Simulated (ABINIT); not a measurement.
# NaF, NaCl and NaI side by side

NaF, NaCl and NaI in one structure type (Fm3̄m), each computed with PBE in ABINIT. They differ in one element alone, F, Cl and I, which stand in one column of the periodic table. Each panel has its zero at its own valence-band top.

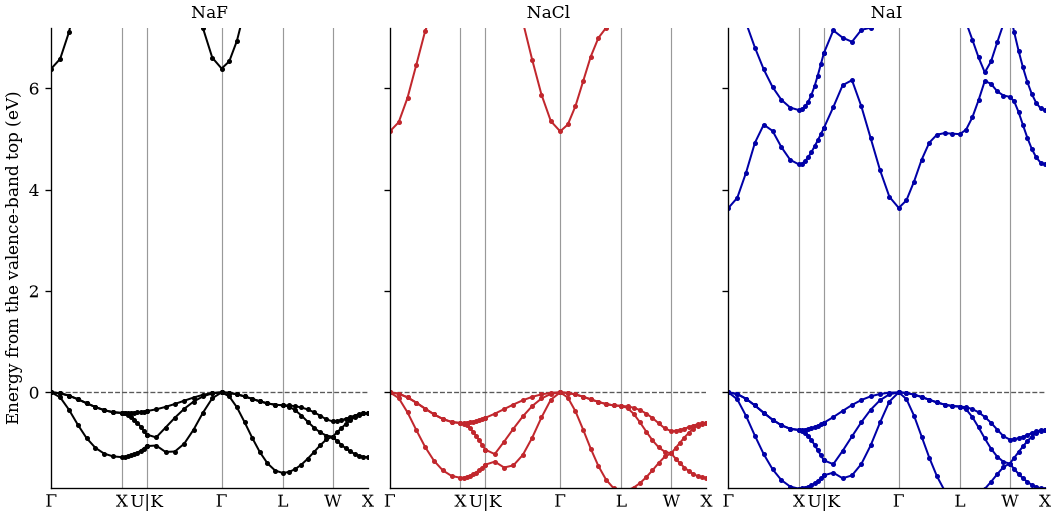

```
compound  a (Å)  gap on the path (eV)    kind  valence top  conduction bottom
     NaF   4.62                  6.39  direct            Γ                  Γ
    NaCl   5.62                  5.15  direct            Γ                  Γ
     NaI   6.47                  3.64  direct            Γ                  Γ
```

From NaF to NaI the gap falls at each step, from 6.39 to 3.64 eV. All three gaps are direct on this path. Spin–orbit coupling is left out, which matters most for the heaviest of them.

Wall times in the study that this comes from, which may hold more runs than are used here (ABINIT, PBE, 2 atoms, cutoff 38 Ha), on shared hosts:

| run | formula | k-mesh | hardware | wall time |
| --- | --- | --- | --- | --- |
| SCF | NaF | 8×8×8 | 8 MPI ranks of AMD EPYC 9R45 (Zen 5) | 3.1 s |
| bands | NaF | – | 8 MPI ranks of AMD EPYC 9R45 (Zen 5) | 2.5 s |
| SCF | NaCl | 6×6×6 | 4 MPI ranks of Arm Neoverse V2 | 7.7 s |
| bands | NaCl | – | 4 MPI ranks of Arm Neoverse V2 | 11 s |
| SCF | NaI | 6×6×6 | 4 MPI ranks of Arm Neoverse V1 | 11 s |
| bands | NaI | – | 4 MPI ranks of Arm Neoverse V1 | 14 s |

Each time is that of one step. Some steps read the files of earlier runs, which need not all be listed here.
